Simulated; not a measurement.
**Geometry relaxation of W16N (part 1 of 3)**

The run: geometry relaxation of W16N (slab, 17 atoms in the cell). Method and program: DFT PBE, scalar-relativistic, plane waves, PAW, PAW set soft_1, no spin polarisation.

The structure derives from an entry of the Crystallography Open Database. The input holds or restrains some coordinates. Forces given for the steps count only the free coordinates. Figures and captions count atoms from 1; the log counts them from 0 in places.

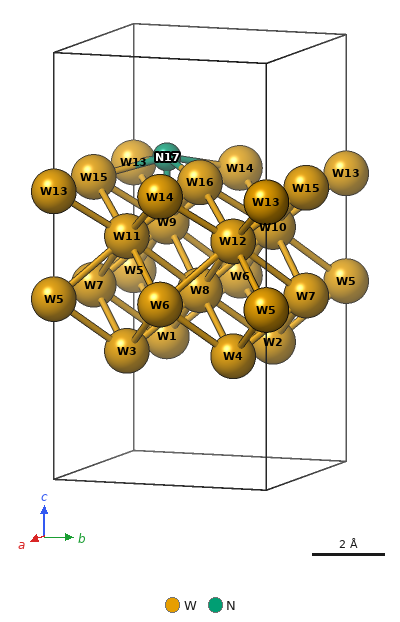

Figure 1. The starting structure (ball-and-stick view of the cell of the calculation, with the vacuum cut short, seen slightly off an axis; atoms are numbered from 1 in the order of the input). An atom can appear more than once, as a periodic image. Near neighbours in the periodic cell (some may lie outside the picture): W has 4 W at 2.76 Å; W has 8 W at 2.65 to 2.80 Å; W has 1 N at 1.83 Å and 8 W at 2.65 to 2.80 Å; W has 1 N at 2.29 Å and 4 W at 2.65 Å; N has 5 W at 1.83 to 2.29 Å.

The input:
```yaml
crystal:
  lattice:
    - [6.3673983408, 0.0, 0.0]
    - [0.0, 6.3673983408, 0.0]
    - [0.0, 0.0, 20.1425775155]
  atoms:
    - { symbol: W, position: [0.25, 0.25, 0.1985843171] }
    - { symbol: W, position: [0.25, 0.75, 0.1985843171] }
    - { symbol: W, position: [0.75, 0.25, 0.1985843171] }
    - { symbol: W, position: [0.75, 0.75, 0.1985843171] }
    - { symbol: W, position: [0.0, 0.0, 0.2776134078] }
    - { symbol: W, position: [0.0, 0.5, 0.2776134078] }
    - { symbol: W, position: [0.5, 0.0, 0.2776134078] }
    - { symbol: W, position: [0.5, 0.5, 0.2776134078] }
    - { symbol: W, position: [0.25, 0.25, 0.3599451785] }
    - { symbol: W, position: [0.25, 0.75, 0.3599451785] }
    - { symbol: W, position: [0.75, 0.25, 0.3599451785] }
    - { symbol: W, position: [0.75, 0.75, 0.3599451785] }
    - { symbol: W, position: [0.0, 0.0, 0.4290700884] }
    - { symbol: W, position: [0.0, 0.5, 0.4290700884] }
    - { symbol: W, position: [0.5, 0.0, 0.4290700884] }
    - { symbol: W, position: [0.5, 0.5, 0.4290700884] }
    - { symbol: "N", position: [0.25, 0.25, 0.4509143633] }
basis:
  ecutwfc: 420
kpoints:
  mp_grid: { grid: [4, 4, 1] }
hamiltonian:
  xc: pbe
  pseudopotentials: { kind: paw, paw: { folder: soft_1 } }
scf:
  occupations: { method: gaussian, width: 0.1 }
output:
  forces: true
  eigenvalues: true
relax:
  adjacent_minimum: "off"
  f_tol: 0.025
  max_steps: 16
  constraints:
    - { sites: [0, 1, 2, 3, 4, 5, 6, 7, 8, 9, 10, 11, 12, 13, 14, 15] }
    - { sites: [16], fix: xy }
efield:
  axis: 3
  dipole_correction: true
  ramp_width: 0.04
```

Command:
```bash
dft run input.yaml --threads 8 --pin off --max-ram 22528MiB --backend cpu --events-out ev --progress --plain --runs-dir out
```

What the program printed:
```
Engine: dft, aarch64-unknown-linux-gnu
Pseudopotentials: kind: paw
Pseudopotential: W, paw, valence charge 14, recommended cutoff 420 eV (normal), [file]
Pseudopotential: N, paw, valence charge 5, recommended cutoff 420 eV (normal), [file]
Functional definition: PBE
  parameter kappa = 0.804
  parameter beta = 0.06672455060314922
  exchange = pbe_x(kappa = kappa, mu = beta*pi^2/3)
  correlation = pbe_c(beta = beta)
Crystal: 17 atoms, lattice volume = 816.656 Å³
Basis set: ecut = 420 eV, 15975 PW (Γ), exchange–correlation on 90×90×270 points (8 copies of the dense FFT grid, shifted against one another)
Bands: 138, of which v1, the nominal top of the filled ones, is band 115 counted from 1 (114 counted from 0)
Symmetry: 8 space group operations
Space group: P4mm (ITA 99), of the structure as read, at distance tolerance 9.3e-5 Å
k-points: 6 of 16
Non-local potential: W, projectors of the file, l = 0: 3, l = 1: 2, l = 2: 2, l = 3: 1
Non-local potential: N, projectors of the file, l = 0: 2, l = 1: 2, l = 2: 1
PAW form: soft (Blöchl's): semilocal exchange-correlation on the pseudo side does not see the compensation charge
PAW one-centre angular grid: W, 590 points (default); XC on 64 Gauss nodes
PAW one-centre angular grid: N, 110 points (default); XC on 64 Gauss nodes
Initial density: superposition of atomic densities (neutral atoms: chi_scale 0, normalization atom)
Initial wavefunctions: pseudopotential atomic-orbital guess
Functional: x = pbe(κ = 0.804, μ = 0.2195149727645171), c = pbe(β = 0.06672455060314922)
SCF iter   1: F=—  HF=-166553.617958 eV  |F-HF|=—  |Δ(HF+E_count)|=         —  Δρ=5.26e-2  dr2=1.20e2  ethr=3.10e-3  p=-0.000 e·Å  D=-2.71e-7 V/Å  ΔV_dip=0.00 eV  dr2_dipole=8.98e0  V_vac-E_F(+/−)=6.78/6.78 eV  ⟨swp⟩=9.3  Hψ=4091  notcnv=0
efield: sawtooth ramp at fractional position 0.8047 (placed from the atoms, in the widest stretch of the axis that holds none; the zero of the levels goes with the place), width 0.0400; the density the first Hamiltonian is built on has a dipole p = -0.000 e·Å; the dipole correction subtracts the counter field D = -2.71e-7 V/Å, which shifts the + side's vacuum level by +0.00 eV against the − side's; the planar-averaged density in the ramp window peaks in size at 2.5e-7 e/Å³
preconditioner: auto → LDOS  [metal: Δε(μ)=0.089 eV  Ē_g=5.289 eV  σ=0.100 eV  W_gap=0.47  n_scr=146 (ndim 8)  ℏωp=13.1 eV  f_vac=0.567  D(μ)=8.60/eV (n_scr^D=36)  β→1.0]
SCF iter   2: F=—  HF=-166597.343950 eV  |F-HF|=—  |Δ(HF+E_count)|=    4.37e1  Δρ=1.16e-1  dr2=8.76e2  ethr=3.10e-3  p=0.704 e·Å  D=1.56e-1 V/Å  ΔV_dip=-3.14 eV  dr2_dipole=4.53e1  V_vac-E_F(+/−)=-1.13/2.01 eV  ⟨swp⟩=13.2  Hψ=4914  notcnv=0  defer=90  recentre
SCF iter   3: F=—  HF=-166542.540428 eV  |F-HF|=—  |Δ(HF+E_count)|=    5.48e1  Δρ=2.58e-2  dr2=3.70e1  ethr=3.10e-3  p=0.003 e·Å  D=7.24e-4 V/Å  ΔV_dip=-0.01 eV  dr2_dipole=3.91e0  V_vac-E_F(+/−)=5.94/5.94 eV  ⟨swp⟩=8.3  Hψ=3764  notcnv=0  defer=67
SCF iter   4: F=—  HF=-166539.351409 eV  |F-HF|=—  |Δ(HF+E_count)|=    3.19e0  Δρ=1.13e-2  dr2=6.20e0  ethr=3.10e-3  p=-0.023 e·Å  D=-5.06e-3 V/Å  ΔV_dip=0.10 eV  dr2_dipole=1.93e0  V_vac-E_F(+/−)=4.02/3.92 eV  ⟨swp⟩=5.3  Hψ=1388  notcnv=0  defer=91
SCF iter   5: F=—  HF=-166539.059990 eV  |F-HF|=—  |Δ(HF+E_count)|=   2.91e-1  Δρ=3.04e-3  dr2=6.64e-1  ethr=2.71e-3  p=-0.057 e·Å  D=-1.27e-2 V/Å  ΔV_dip=0.26 eV  dr2_dipole=3.22e-1  V_vac-E_F(+/−)=4.50/4.25 eV  ⟨swp⟩=3.0  Hψ=1200  notcnv=0  defer=79
SCF iter   6: F=—  HF=-166539.052438 eV  |F-HF|=—  |Δ(HF+E_count)|=   7.55e-3  Δρ=1.03e-3  dr2=3.28e-2  ethr=2.90e-4  p=0.008 e·Å  D=1.78e-3 V/Å  ΔV_dip=-0.04 eV  dr2_dipole=6.46e-4  V_vac-E_F(+/−)=4.25/4.29 eV  ⟨swp⟩=3.0  Hψ=1021  notcnv=0  defer=79
SCF iter   7: F=—  HF=-166539.050684 eV  |F-HF|=—  |Δ(HF+E_count)|=   1.75e-3  Δρ=5.48e-4  dr2=2.76e-2  ethr=1.43e-5  p=0.041 e·Å  D=9.07e-3 V/Å  ΔV_dip=-0.18 eV  dr2_dipole=4.07e-3  V_vac-E_F(+/−)=4.04/4.22 eV  ⟨swp⟩=2.5  Hψ=1121  notcnv=0  defer=79
SCF iter   8: F=—  HF=-166539.049643 eV  |F-HF|=—  |Δ(HF+E_count)|=   1.04e-3  Δρ=1.72e-4  dr2=1.66e-3  ethr=1.20e-5  p=0.057 e·Å  D=1.27e-2 V/Å  ΔV_dip=-0.26 eV  dr2_dipole=2.71e-4  V_vac-E_F(+/−)=3.93/4.19 eV  ⟨swp⟩=2.0  Hψ=832  notcnv=0  defer=79
SCF iter   9: F=—  HF=-166539.049541 eV  |F-HF|=—  |Δ(HF+E_count)|=   1.02e-4  Δρ=7.76e-5  dr2=3.03e-4  ethr=7.25e-7  p=0.067 e·Å  D=1.49e-2 V/Å  ΔV_dip=-0.30 eV  dr2_dipole=1.75e-5  V_vac-E_F(+/−)=3.87/4.17 eV  ⟨swp⟩=2.7  Hψ=1242  notcnv=0  defer=79
SCF iter  10: F=-166539.049516 eV  HF=-166539.049523 eV  |F-HF|=7.80e-6  |Δ(HF+E_count)|=   1.74e-5  Δρ=2.17e-5  dr2=1.13e-5  ethr=6.82e-9  p=0.067 e·Å  D=1.49e-2 V/Å  ΔV_dip=-0.30 eV  dr2_dipole=8.68e-7  V_vac-E_F(+/−)=3.87/4.17 eV  ⟨swp⟩=19.2  Hψ=5641  notcnv=0
SCF 1 converged in 10 iterations: F = -166539.049516 eV  dr2 = 1.13e-5
  greatest PAW one-centre occupation: 0.999 electrons in one spin orbital (limit 2), on the W atom at site 8 (counted from 0), in its partial waves of l = 0
relax step   1: F+E_penalty+E_count = -166539.04951561 eV  Δ(F+E_penalty+E_count) = +0.000e0 eV  max|allowed force component| = 5.019e0 eV/Å  Δτ_max = 0.0000 Å  (10 SCF iters, dr2 threshold 1.56e-5 eV, accepted)
Initial density: handed on by an earlier stage of this run
Initial wavefunctions: those handed on with the density
iter 1 solved again at ethr=4.75e-5 eV; its pass at ethr=3.10e-3 eV (dr2=1.09e-1 eV) is discarded
SCF iter   1: F=—  HF=-166539.486439 eV  |F-HF|=—  |Δ(HF+E_count)|=         —  Δρ=3.83e-3  dr2=1.07e-1  ethr=4.75e-5  p=0.067 e·Å  D=1.49e-2 V/Å  ΔV_dip=-0.30 eV  dr2_dipole=1.40e-4  V_vac-E_F(+/−)=3.88/4.18 eV  ⟨swp⟩=2.0  Hψ=2620  notcnv=0  defer=76
efield: sawtooth ramp at fractional position 0.8047 (handed on by an earlier solve), width 0.0400; the density the first Hamiltonian is built on has a dipole p = 0.067 e·Å; the dipole correction subtracts the counter field D = 1.49e-2 V/Å, which shifts the + side's vacuum level by -0.30 eV against the − side's; the planar-averaged density in the ramp window peaks in size at 1.4e-6 e/Å³
preconditioner: auto → LDOS  [metal: Δε(μ)=0.019 eV  Ē_g=4.464 eV  σ=0.100 eV  W_gap=0.11  n_scr=146 (ndim 8)  ℏωp=13.1 eV  f_vac=0.575  D(μ)=22.23/eV (n_scr^D=146)  β→1.0]
SCF iter   2: F=—  HF=-166539.466306 eV  |F-HF|=—  |Δ(HF+E_count)|=   2.01e-2  Δρ=1.70e-3  dr2=3.14e-2  ethr=4.69e-5  p=0.055 e·Å  D=1.22e-2 V/Å  ΔV_dip=-0.25 eV  dr2_dipole=2.46e-4  V_vac-E_F(+/−)=3.93/4.18 eV  ⟨swp⟩=3.0  Hψ=1652  notcnv=0  defer=76
SCF iter   3: F=—  HF=-166539.459030 eV  |F-HF|=—  |Δ(HF+E_count)|=   7.28e-3  Δρ=2.69e-4  dr2=9.54e-4  ethr=1.37e-5  p=0.059 e·Å  D=1.31e-2 V/Å  ΔV_dip=-0.26 eV  dr2_dipole=1.15e-5  V_vac-E_F(+/−)=3.91/4.17 eV  ⟨swp⟩=2.2  Hψ=1417  notcnv=0  defer=76
SCF iter   4: F=—  HF=-166539.458889 eV  |F-HF|=—  |Δ(HF+E_count)|=   1.42e-4  Δρ=1.14e-4  dr2=2.65e-4  ethr=4.17e-7  p=0.058 e·Å  D=1.29e-2 V/Å  ΔV_dip=-0.26 eV  dr2_dipole=1.03e-5  V_vac-E_F(+/−)=3.91/4.17 eV  ⟨swp⟩=3.0  Hψ=1627  notcnv=0  defer=76
SCF iter   5: F=-166539.458845 eV  HF=-166539.458847 eV  |F-HF|=1.14e-6  |Δ(HF+E_count)|=   4.20e-5  Δρ=3.44e-5  dr2=1.79e-5  ethr=4.37e-8  p=0.058 e·Å  D=1.29e-2 V/Å  ΔV_dip=-0.26 eV  dr2_dipole=1.25e-6  V_vac-E_F(+/−)=3.91/4.17 eV  ⟨swp⟩=13.3  Hψ=4257  notcnv=0
SCF 2 converged in 5 iterations: F = -166539.458845 eV  dr2 = 1.79e-5
  greatest PAW one-centre occupation: 0.999 electrons in one spin orbital (limit 2), on the W atom at site 11 (counted from 0), in its partial waves of l = 0
relax step   2: F+E_penalty+E_count = -166539.45884541 eV  Δ(F+E_penalty+E_count) = -4.093e-1 eV  max|allowed force component| = 2.050e0 eV/Å  Δτ_max = 0.1192 Å  (5 SCF iters, dr2 threshold 1.00e-4 eV, accepted)
SCF iter   1: F=—  HF=-166539.588694 eV  |F-HF|=—  |Δ(HF+E_count)|=         —  Δρ=2.85e-3  dr2=6.76e-2  ethr=3.52e-4  p=0.058 e·Å  D=1.29e-2 V/Å  ΔV_dip=-0.26 eV  dr2_dipole=1.21e-5  V_vac-E_F(+/−)=3.91/4.17 eV  ⟨swp⟩=3.2  Hψ=1460  notcnv=0  defer=69
efield: sawtooth ramp at fractional position 0.8047 (handed on by an earlier solve), width 0.0400; the density the first Hamiltonian is built on has a dipole p = 0.058 e·Å; the dipole correction subtracts the counter field D = 1.29e-2 V/Å, which shifts the + side's vacuum level by -0.26 eV against the − side's; the planar-averaged density in the ramp window peaks in size at 9.5e-7 e/Å³
preconditioner: auto → LDOS  [metal: Δε(μ)=0.027 eV  Ē_g=4.442 eV  σ=0.100 eV  W_gap=0.15  n_scr=146 (ndim 8)  ℏωp=13.1 eV  f_vac=0.575  D(μ)=21.94/eV (n_scr^D=138)  β→1.0]
SCF iter   2: F=—  HF=-166539.577742 eV  |F-HF|=—  |Δ(HF+E_count)|=   1.10e-2  Δρ=1.70e-3  dr2=3.58e-2  ethr=2.95e-5  p=0.038 e·Å  D=8.44e-3 V/Å  ΔV_dip=-0.17 eV  dr2_dipole=1.23e-6  V_vac-E_F(+/−)=4.01/4.18 eV  ⟨swp⟩=3.0  Hψ=1800  notcnv=0  defer=65
SCF iter   3: F=—  HF=-166539.570814 eV  |F-HF|=—  |Δ(HF+E_count)|=   6.93e-3  Δρ=2.13e-4  dr2=8.21e-4  ethr=1.56e-5  p=0.045 e·Å  D=9.97e-3 V/Å  ΔV_dip=-0.20 eV  dr2_dipole=4.07e-5  V_vac-E_F(+/−)=3.97/4.17 eV  ⟨swp⟩=2.0  Hψ=1047  notcnv=0  defer=65
SCF iter   4: F=—  HF=-166539.570760 eV  |F-HF|=—  |Δ(HF+E_count)|=   5.34e-5  Δρ=9.22e-5  dr2=2.55e-4  ethr=3.58e-7  p=0.044 e·Å  D=9.65e-3 V/Å  ΔV_dip=-0.19 eV  dr2_dipole=3.66e-5  V_vac-E_F(+/−)=3.98/4.17 eV  ⟨swp⟩=3.0  Hψ=1556  notcnv=0  defer=65
SCF iter   5: F=-166539.570731 eV  HF=-166539.570747 eV  |F-HF|=1.65e-5  |Δ(HF+E_count)|=   1.30e-5  Δρ=2.99e-5  dr2=2.12e-5  ethr=4.37e-8  p=0.044 e·Å  D=9.70e-3 V/Å  ΔV_dip=-0.20 eV  dr2_dipole=3.83e-6  V_vac-E_F(+/−)=3.98/4.17 eV  ⟨swp⟩=12.2  Hψ=4060  notcnv=0
SCF 3 converged in 5 iterations: F = -166539.570731 eV  dr2 = 2.12e-5
relax step   3: F+E_penalty+E_count = -166539.57073061 eV  Δ(F+E_penalty+E_count) = -1.119e-1 eV  max|allowed force component| = 2.033e-1 eV/Å  Δτ_max = 0.1032 Å  (5 SCF iters, dr2 threshold 1.00e-4 eV, accepted)
```

The PBE relaxation behind this (17 atoms in its input) took 90 s on 8 threads of Arm Neoverse N1, with a peak memory of 2.5 GiB. The host was shared with other jobs. The program was a development build.
